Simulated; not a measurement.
# La2O3 (P-3m1): mode 6 Eu against volume, fitted and tested on a withheld row

System: La2O3 (P-3m1), 3 O and 2 La in the cell. From the study “Phonons of La2O3 (P-3m1) against volume”.

Method: DFT PBE, scalar-relativistic, plane waves, PAW; PAW set soft_1. Settings shared by all rows: cutoff 420 eV, 9×9×4 k-mesh. These are harmonic frequencies at zero temperature: anharmonic shifts, linewidths and thermal expansion are left out. Spin-orbit coupling is left out, which can matter for the heavy elements here. Only the zone centre was solved, so an instability at another wavevector cannot show here.

Without the LO-TO term; each mode is tracked from rest by its pattern, and modes that stay within 0.3 cm⁻¹ of each other stand once; shape and atoms are relaxed in each cell where symmetry leaves them free.

Results; the value marked ? is withheld:

```
volume (Å³/atom)  mode 6 Eu (cm⁻¹)
          14.978             252.8
          15.311             234.8
          15.644             217.0
          15.977             199.3
           16.31             181.9
          16.476             173.2
          16.643             164.6
          16.975             147.2
          17.308                 ?
          17.641             111.1
```

Fit the rows given and predict the mode 6 Eu at volume = 17.308 Å³/atom.

**Law.** A mode obeys ln ω = const − γ ln V where its Grüneisen parameter γ is constant; over this range γ drifts, so a cubic in u = ln(V/16.476) is fitted. In symbols, ln ω = c0 + c1 u + c2 u² + c3 u³, with mode 6 Eu in cm⁻¹.

**Fit.** Least squares on 9 rows gives c0 = 5.1559, c1 = -5.0229, c2 = -17.302 and c3 = -65.0644.

| volume (Å³/atom) | ln ω | computed | fit | computed − fit |
| --- | --- | --- | --- | --- |
| 14.978 | 5.5326 | 252.8 | 253.11 | -0.31 |
| 15.311 | 5.4587 | 234.8 | 234.36 | 0.44 |
| 15.644 | 5.3799 | 217.0 | 216.76 | 0.24 |
| 15.977 | 5.2948 | 199.3 | 199.52 | -0.22 |
| 16.31 | 5.2035 | 181.9 | 182.19 | -0.29 |
| 16.476 | 5.1544 | 173.2 | 173.45 | -0.25 |
| 16.643 | 5.1035 | 164.6 | 164.58 | 0.02 |
| 16.975 | 4.9918 | 147.2 | 146.78 | 0.42 |
| 17.641 | 4.7104 | 111.1 | 111.19 | -0.09 |

At u = 0 the slope gives γ = −c1 = 5.02, and γ changes by −2 c2 = 34.6 per unit of ln V.

**Prediction.** At volume = 17.308 Å³/atom, the fit gives ln ω = 4.8587, so the law predicts 128.85 cm⁻¹. The computed value is 129.5 cm⁻¹, 0.65 above the prediction (0.5 % of it). The row lies between fitted rows, so this is an interpolation.

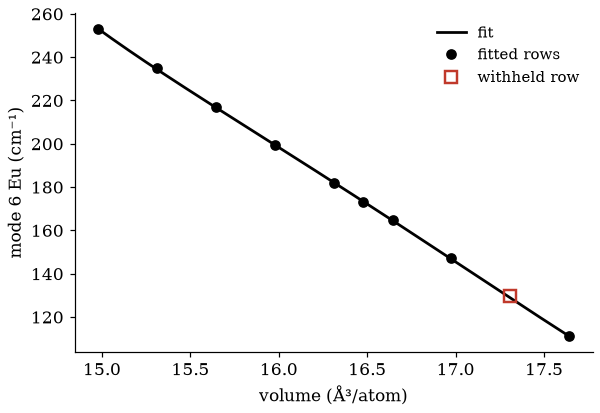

The rows, the fitted law and the withheld row.

Wall times in the study that this comes from, which may hold more runs than are used here (PBE, La2O3, 5 atoms, k-mesh 9×9×4, cutoff 420 eV), all on 4 threads of Intel Xeon 6975P-C (Granite Rapids), shared host:

| run | runs | wall time |
| --- | --- | --- |
| cell relaxation | 11 | 2.4 to 11 s each |
| DFPT phonons and Raman tensors | 1 | 3.3 min |
| DFPT phonons | 9 | 48 to 59 s each |

[Logs are printed without paths, hosts, clocks, repeated set-up lines and the standing remarks that a program may print on its own settings, such as how far it seeks lower states.]

[Hosts, paths, dates, database ids (printed as entryN), source tags and the programs' standing remarks are cut or masked in the printed files.]
